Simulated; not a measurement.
Run report: Eu3Pd3H12N, geometry relaxation (part 1 of 3)

System: Eu3Pd3H12N (slab, 19 atoms in the cell).
Method: DFT PBE-D3(BJ), scalar-relativistic, plane waves, PAW, spin-polarised.

The structure derives from a Materials Project entry. The input holds or restrains some coordinates. It belongs to a series of runs on one base structure; here: start relaxed.

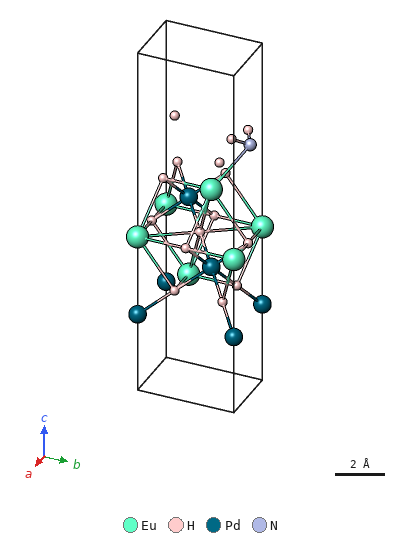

Fig. 1: The input geometry (ball-and-stick view of the cell of the calculation, with the vacuum cut short, seen slightly off an axis). An atom can appear more than once, as a periodic image.

### Summary

```tsv
quantity	value
outcome	converged under the restraints of the input
electrons treated	122
free energy	−47801.8868 eV
Fermi energy	3.429 eV
net moment of the cell	20.31 μB
integrated absolute moment	20.79 μB
final volume	459.85 Å³
largest force (length of the vector) at the end, held atoms and coordinates included	1.264 eV/Å
hardware	2 threads of Intel Xeon (Sapphire Rapids), 16 GiB of memory available, shared host
wall time	2.2 min (CPU time 4.2 min)
peak memory	1 GiB
```

### Remarks

Warnings of the run: the exchange-correlation potential is rough where the density is thin. The input asks for low accuracy. The k-point mesh may be coarse for a cell of this size, so the results may not be converged.

### Input file
```yaml
accuracy: low
crystal:
  lattice:
    - [5.361504, 0.0, 0.0]
    - [2.680752, 4.643199, 0.0]
    - [0.0, 0.0, 18.472062]
  atoms:
    - { symbol: Eu, position: [0.3333333, 0.3333333, 0.1133827], spin: 7.0 }
    - { symbol: H, position: [0.8333333, 0.8333333, 0.1133827] }
    - { symbol: H, position: [0.8333333, 0.3333333, 0.1133827] }
    - { symbol: H, position: [0.3333333, 0.8333333, 0.1133827] }
    - { symbol: Pd, position: [0.0, 0.0, 0.0541358] }
    - { symbol: Eu, position: [1.0, 1.0, 0.2318765], spin: 7.0 }
    - { symbol: H, position: [0.5, 0.5, 0.2318765] }
    - { symbol: H, position: [0.5, 1.0, 0.2318765] }
    - { symbol: H, position: [1.0, 0.5, 0.2318765] }
    - { symbol: Pd, position: [0.6666667, 0.6666667, 0.1726296] }
    - { symbol: Eu, position: [0.6666667, 0.6666667, 0.3503703], spin: 7.0 }
    - { symbol: H, position: [0.1666667, 0.1666667, 0.3503703] }
    - { symbol: H, position: [0.1666667, 0.6666667, 0.3503703] }
    - { symbol: H, position: [0.6666667, 0.1666667, 0.3503703] }
    - { symbol: Pd, position: [0.3333333, 0.3333333, 0.2911234] }
    - { symbol: "N", position: [0.1546962, 0.919219, 0.4277845] }
    - { symbol: H, position: [0.0188012, 0.8572132, 0.4483561] }
    - { symbol: H, position: [0.3519484, 0.7841572, 0.4483561] }
    - { symbol: H, position: [0.0933391, 1.1162868, 0.4483561] }
magnetization:
  spin_polarized: true
basis:
  ecutwfc: 420.0
kpoints:
  mp_grid: { grid: [2, 2, 1] }
hamiltonian:
  xc: pbe
  dispersion: d3bj
scf:
  occupations: { method: fermi_dirac, width: 0.1 }
  lower_state_search: "off"
relax:
  f_tol: 0.08
  max_steps: 25
  adjacent_minimum: "off"
  constraints: [{ sites: [0, 1, 2, 3, 4] }]
output:
  write_density: true
  write_potential: true
  elf: true
  volumetric_format: npy
```

Run as:
```bash
dft run input.yaml --threads 2 --pin off --max-ram 5120MiB --backend cpu --events-out ev --progress --plain --runs-dir out
```

### Output
```
Engine: dft, x86_64-unknown-linux-gnu
Pseudopotentials: kind: paw
Pseudopotential: Eu, paw, valence charge 17, recommended cutoff 420 eV (normal), Eu.paw
Pseudopotential: H, paw, valence charge 1, recommended cutoff 420 eV (normal), H.paw
Pseudopotential: Pd, paw, valence charge 18, recommended cutoff 420 eV (normal), Pd.paw
Pseudopotential: N, paw, valence charge 5, recommended cutoff 420 eV (normal), N.paw
Functional definition: PBE
  parameter kappa = 0.804
  parameter beta = 0.06672455060314922
  exchange = pbe_x(kappa = kappa, mu = beta*pi^2/3)
  correlation = pbe_c(beta = beta)
Crystal: 19 atoms, lattice volume = 459.853 Å³
Basis set: ecut = 420 eV, 8959 PW (Γ), exchange–correlation on 72×72×250 points (8 copies of the dense FFT grid, shifted against one another)
Bands: 91, of which v1, the nominal top of the filled ones, is band 61 counted from 1 (60 counted from 0)
Symmetry: 1 space group operations
Space group: P1 (ITA 1), of the structure as read, at distance tolerance 7.7e-5 Å
Magnetic group: BNS 1.1 (UNI 1), of the structure as read, at distance tolerance 7.7e-5 Å
k-points: 4
Non-local potential: Eu, projectors of the file, l = 0: 3, l = 1: 2, l = 2: 2, l = 3: 3
Non-local potential: H, projectors of the file, l = 0: 2, l = 1: 1
Non-local potential: Pd, projectors of the file, l = 0: 2, l = 1: 2, l = 2: 2, l = 3: 1
Non-local potential: N, projectors of the file, l = 0: 2, l = 1: 2, l = 2: 1
PAW form: soft (Blöchl's): semilocal exchange-correlation on the pseudo side does not see the compensation charge
PAW one-centre angular grid: Eu, 590 points (default); XC on 64 Gauss nodes
PAW one-centre angular grid: H, 110 points (default); XC on 64 Gauss nodes
PAW one-centre angular grid: Pd, 590 points (default); XC on 64 Gauss nodes
PAW one-centre angular grid: N, 110 points (default); XC on 64 Gauss nodes
Initial density: superposition of atomic densities (neutral atoms: chi_scale 0, normalization atom)
Starting moments: Σ|m| = 21 μB on 3 of 19 sites
Initial wavefunctions: pseudopotential atomic-orbital guess
Functional: x = pbe(κ = 0.804, μ = 0.2195149727645171), c = pbe(β = 0.06672455060314922)
SCF iter   1: F=—  HF=-47812.430074 eV  |F-HF|=—  |Δ(HF+E_count)|=         —  Δρ=1.83e-1 (↑1.83e-1 ↓1.02e-1)  dr2=3.57e2  dr2_m=4.53e1  M=18.726 μB ∫|m|=19.644 μB  β_m=0.30  ethr=3.10e-3  ⟨swp⟩=8.4  Hψ=3393  notcnv=0  defer=2
preconditioner: auto → LDOS  [metal: Δε(μ)=0.066 eV  Ē_g=9.618 eV  σ=0.100 eV  W_gap=0.16  n_scr=78 (ndim 8)  ℏωp=16.6 eV  f_vac=0.494  D(μ)=30.20/eV (n_scr^D=302)]
spin=Collinear: LDOS preconditioning applied to the charge; magnetization (m = ρ↑ − ρ↓) channel mixes plain (no charge-response kernel on spin).
SCF iter   2: F=—  HF=-47804.164349 eV  |F-HF|=—  |Δ(HF+E_count)|=    8.27e0  Δρ=1.56e-1 (↑1.56e-1 ↓8.53e-2)  dr2=1.44e2  dr2_m=4.49e1  M=20.026 μB ∫|m|=20.681 μB  β_m=1.00  ethr=3.10e-3  ⟨swp⟩=3.1  Hψ=1594  notcnv=0  defer=46
SCF iter   3: F=—  HF=-47795.694404 eV  |F-HF|=—  |Δ(HF+E_count)|=    8.47e0  Δρ=9.58e-2 (↑9.58e-2 ↓5.04e-2)  dr2=2.23e1  dr2_m=2.11e1  M=21.398 μB ∫|m|=21.772 μB  β_m=1.00  ethr=3.10e-3  ⟨swp⟩=3.8  Hψ=1650  notcnv=0  defer=46
SCF iter   4: F=—  HF=-47794.097596 eV  |F-HF|=—  |Δ(HF+E_count)|=    1.60e0  Δρ=3.70e-2 (↑3.70e-2 ↓1.10e-2)  dr2=9.63e0  dr2_m=1.78e0  M=21.423 μB ∫|m|=21.715 μB  β_m=1.00  ethr=3.10e-3  ⟨swp⟩=3.9  Hψ=1669  notcnv=0  defer=26
SCF iter   5: F=—  HF=-47797.050356 eV  |F-HF|=—  |Δ(HF+E_count)|=    2.95e0  Δρ=9.82e-2 (↑9.82e-2 ↓5.33e-3)  dr2=6.37e1  dr2_m=1.01e1  M=19.465 μB ∫|m|=19.773 μB  β_m=0.30  ethr=3.10e-3  ⟨swp⟩=4.6  Hψ=1647  notcnv=0  defer=38
SCF iter   6: F=—  HF=-47798.606592 eV  |F-HF|=—  |Δ(HF+E_count)|=    1.56e0  Δρ=7.78e-2 (↑7.78e-2 ↓1.44e-2)  dr2=5.48e1  dr2_m=4.37e0  M=19.503 μB ∫|m|=19.828 μB  β_m=0.30  ethr=3.10e-3  ⟨swp⟩=2.1  Hψ=914  notcnv=0  defer=72
SCF iter   7: F=—  HF=-47799.628448 eV  |F-HF|=—  |Δ(HF+E_count)|=    1.02e0  Δρ=6.82e-2 (↑6.82e-2 ↓2.33e-2)  dr2=4.53e1  dr2_m=2.43e0  M=19.433 μB ∫|m|=19.669 μB  β_m=0.30  ethr=3.10e-3  ⟨swp⟩=3.5  Hψ=1277  notcnv=0  defer=79
SCF iter   8: F=—  HF=-47798.855411 eV  |F-HF|=—  |Δ(HF+E_count)|=   7.73e-1  Δρ=3.89e-2 (↑3.89e-2 ↓2.54e-2)  dr2=2.78e0  dr2_m=4.00e0  M=21.153 μB ∫|m|=21.473 μB  β_m=1.00  ethr=3.10e-3  ⟨swp⟩=4.5  Hψ=1821  notcnv=0  defer=76
SCF iter   9: F=—  HF=-47798.274745 eV  |F-HF|=—  |Δ(HF+E_count)|=   5.81e-1  Δρ=1.83e-2 (↑1.83e-2 ↓3.04e-3)  dr2=2.16e0  dr2_m=3.38e-1  M=21.074 μB ∫|m|=21.416 μB  β_m=1.00  ethr=2.28e-3  ⟨swp⟩=4.9  Hψ=1918  notcnv=0  defer=79
SCF iter  10: F=—  HF=-47799.359125 eV  |F-HF|=—  |Δ(HF+E_count)|=    1.08e0  Δρ=3.84e-2 (↑3.84e-2 ↓3.57e-3)  dr2=8.71e0  dr2_m=1.51e0  M=20.098 μB ∫|m|=20.546 μB  β_m=0.30  ethr=1.77e-3  ⟨swp⟩=4.4  Hψ=1676  notcnv=0  defer=72
SCF iter  11: F=—  HF=-47799.413977 eV  |F-HF|=—  |Δ(HF+E_count)|=   5.49e-2  Δρ=1.78e-2 (↑1.78e-2 ↓4.18e-3)  dr2=1.78e0  dr2_m=4.02e-1  M=20.880 μB ∫|m|=21.254 μB  β_m=0.30  ethr=1.77e-3  ⟨swp⟩=5.0  Hψ=1717  notcnv=0  defer=71
SCF iter  12: F=—  HF=-47799.477893 eV  |F-HF|=—  |Δ(HF+E_count)|=   6.39e-2  Δρ=1.30e-2 (↑1.30e-2 ↓3.03e-3)  dr2=1.24e0  dr2_m=1.81e-1  M=20.646 μB ∫|m|=21.064 μB  β_m=0.30  ethr=1.46e-3  ⟨swp⟩=3.9  Hψ=1136  notcnv=0  defer=77
SCF iter  13: F=—  HF=-47799.475669 eV  |F-HF|=—  |Δ(HF+E_count)|=   2.22e-3  Δρ=1.17e-2 (↑1.17e-2 ↓2.47e-3)  dr2=9.17e-1  dr2_m=1.45e-1  M=20.763 μB ∫|m|=21.165 μB  β_m=1.00  ethr=1.02e-3  ⟨swp⟩=3.2  Hψ=1001  notcnv=0  defer=78
SCF iter  14: F=—  HF=-47799.420285 eV  |F-HF|=—  |Δ(HF+E_count)|=   5.54e-2  Δρ=1.28e-2 (↑1.28e-2 ↓1.52e-3)  dr2=1.11e0  dr2_m=1.67e-1  M=20.261 μB ∫|m|=20.737 μB  β_m=0.30  ethr=7.52e-4  ⟨swp⟩=5.2  Hψ=1430  notcnv=0  defer=69
SCF iter  15: F=—  HF=-47799.669944 eV  |F-HF|=—  |Δ(HF+E_count)|=   2.50e-1  Δρ=4.81e-2 (↑4.81e-2 ↓2.39e-3)  dr2=1.47e1  dr2_m=2.46e0  M=19.861 μB ∫|m|=20.285 μB  β_m=0.30  ethr=7.52e-4  ⟨swp⟩=6.0  Hψ=1567  notcnv=0  defer=80
SCF iter  16: F=—  HF=-47799.422054 eV  |F-HF|=—  |Δ(HF+E_count)|=   2.48e-1  Δρ=1.43e-2 (↑1.43e-2 ↓5.21e-3)  dr2=5.49e-1  dr2_m=3.99e-1  M=20.633 μB ∫|m|=21.079 μB  β_m=0.30  ethr=7.52e-4  ⟨swp⟩=4.8  Hψ=1675  notcnv=0  defer=80
SCF iter  17: F=—  HF=-47799.424145 eV  |F-HF|=—  |Δ(HF+E_count)|=   2.09e-3  Δρ=1.21e-2 (↑1.21e-2 ↓3.48e-3)  dr2=4.97e-1  dr2_m=2.50e-1  M=20.568 μB ∫|m|=21.028 μB  β_m=0.30  ethr=4.50e-4  ⟨swp⟩=2.8  Hψ=864  notcnv=0  defer=80
Mixer restart at iter 17: flushing history
spin-set hold released at iteration 17 (site moments' squared step at or under half its running peak, from the soft ceiling on): the magnetisation degrees of freedom join the quasi-Newton model from the next iteration; the mixer history was flushed
SCF iter  18: F=—  HF=-47799.395541 eV  |F-HF|=—  |Δ(HF+E_count)|=   2.86e-2  Δρ=4.82e-3 (↑4.82e-3 ↓1.86e-3)  dr2=9.17e-2  dr2_m=4.40e-2  M=20.506 μB ∫|m|=20.981 μB  β_m=0.39  ethr=4.07e-4  ⟨swp⟩=3.9  Hψ=1198  notcnv=0  defer=77
SCF iter  19: F=—  HF=-47799.394036 eV  |F-HF|=—  |Δ(HF+E_count)|=   1.51e-3  Δρ=8.72e-4 (↑8.72e-4 ↓7.67e-4)  dr2=3.21e-3  dr2_m=2.05e-3  M=20.467 μB ∫|m|=20.952 μB  β_m=0.67  ethr=7.52e-5  ⟨swp⟩=1.9  Hψ=970  notcnv=0  defer=72
SCF iter  20: F=—  HF=-47799.395417 eV  |F-HF|=—  |Δ(HF+E_count)|=   1.38e-3  Δρ=1.46e-3 (↑1.46e-3 ↓2.82e-4)  dr2=1.11e-2  dr2_m=2.91e-3  M=20.491 μB ∫|m|=20.983 μB  β_m=0.67  ethr=2.63e-6  ⟨swp⟩=3.0  Hψ=1094  notcnv=0  defer=72
SCF iter  21: F=—  HF=-47799.395174 eV  |F-HF|=—  |Δ(HF+E_count)|=   2.43e-4  Δρ=4.63e-4 (↑4.63e-4 ↓1.11e-4)  dr2=9.53e-4  dr2_m=3.35e-4  M=20.474 μB ∫|m|=20.973 μB  β_m=0.83  ethr=2.63e-6  ⟨swp⟩=2.0  Hψ=817  notcnv=0  defer=72
SCF iter  22: F=—  HF=-47799.395188 eV  |F-HF|=—  |Δ(HF+E_count)|=   1.32e-5  Δρ=1.93e-4 (↑1.93e-4 ↓4.96e-5)  dr2=2.97e-4  dr2_m=2.84e-5  M=20.477 μB ∫|m|=20.980 μB  β_m=0.71  ethr=7.81e-7  ⟨swp⟩=1.6  Hψ=698  notcnv=0  defer=72
SCF iter  23: F=—  HF=-47799.395183 eV  |F-HF|=—  |Δ(HF+E_count)|=   4.34e-6  Δρ=1.61e-4 (↑1.61e-4 ↓3.45e-5)  dr2=1.88e-4  dr2_m=2.42e-5  M=20.477 μB ∫|m|=20.980 μB  β_m=0.64  ethr=2.43e-7  ⟨swp⟩=1.1  Hψ=688  notcnv=0  defer=72
SCF iter  24: F=-47799.395138 eV  HF=-47799.395178 eV  |F-HF|=3.99e-5  |Δ(HF+E_count)|=   4.94e-6  Δρ=7.46e-5 (↑7.46e-5 ↓1.65e-5)  dr2=3.96e-5  dr2_m=5.39e-6  M=20.476 μB ∫|m|=20.980 μB  ethr=8.20e-8  ⟨swp⟩=11.1  Hψ=5536  notcnv=0
[...]
  greatest PAW one-centre occupation: 1.000 electrons in one spin orbital (limit 2), on the Eu atom at site 0 (counted from 0), in its partial waves of l = 0
relax step   1: F+E_penalty+E_count = -47799.39513844 eV  Δ(F+E_penalty+E_count) = +0.000e0 eV  max|allowed force component| = 1.484e0 eV/Å  Δτ_max = 0.0000 Å  (24 SCF iters, dr2 threshold 1.00e-4 eV, accepted)
Initial density: handed on by an earlier stage of this run
Starting moments: Σ|m| = 21 μB on 3 of 19 sites; this step starts from the density that it was given
Initial wavefunctions: those handed on with the density
preconditioner: auto → LDOS  [metal: Δε(μ)=0.101 eV  Ē_g=10.054 eV  σ=0.100 eV  W_gap=0.24  n_scr=78 (ndim 8)  ℏωp=16.6 eV  f_vac=0.524  D(μ)=7.85/eV (n_scr^D=52)]
spin=Collinear: LDOS preconditioning applied to the charge; magnetization (m = ρ↑ − ρ↓) channel mixes plain (no charge-response kernel on spin).
relax step   2: F+E_penalty+E_count = -47800.38255070 eV  Δ(F+E_penalty+E_count) = -9.874e-1 eV  max|allowed force component| = 7.944e-1 eV/Å  Δτ_max = 0.1940 Å  (12 SCF iters, dr2 threshold 1.00e-4 eV, accepted)
preconditioner: auto → LDOS  [metal: Δε(μ)=0.074 eV  Ē_g=10.073 eV  σ=0.100 eV  W_gap=0.18  n_scr=78 (ndim 8)  ℏωp=16.6 eV  f_vac=0.523  D(μ)=8.26/eV (n_scr^D=52)]
spin=Collinear: LDOS preconditioning applied to the charge; magnetization (m = ρ↑ − ρ↓) channel mixes plain (no charge-response kernel on spin).
relax step   3: F+E_penalty+E_count = -47800.76426380 eV  Δ(F+E_penalty+E_count) = -3.817e-1 eV  max|allowed force component| = 7.289e-1 eV/Å  Δτ_max = 0.1950 Å  (7 SCF iters, dr2 threshold 3.94e-5 eV, accepted)
preconditioner: auto → LDOS  [metal: Δε(μ)=0.086 eV  Ē_g=10.066 eV  σ=0.100 eV  W_gap=0.21  n_scr=78 (ndim 8)  ℏωp=16.6 eV  f_vac=0.523  D(μ)=8.12/eV (n_scr^D=52)]
spin=Collinear: LDOS preconditioning applied to the charge; magnetization (m = ρ↑ − ρ↓) channel mixes plain (no charge-response kernel on spin).
relax step   4: F+E_penalty+E_count = -47801.06440884 eV  Δ(F+E_penalty+E_count) = -3.001e-1 eV  max|allowed force component| = 1.107e0 eV/Å  Δτ_max = 0.1978 Å  (8 SCF iters, dr2 threshold 1.00e-4 eV, accepted)
preconditioner: auto → LDOS  [metal: Δε(μ)=0.096 eV  Ē_g=10.064 eV  σ=0.100 eV  W_gap=0.23  n_scr=78 (ndim 8)  ℏωp=16.6 eV  f_vac=0.523  D(μ)=7.93/eV (n_scr^D=52)]
spin=Collinear: LDOS preconditioning applied to the charge; magnetization (m = ρ↑ − ρ↓) channel mixes plain (no charge-response kernel on spin).
```
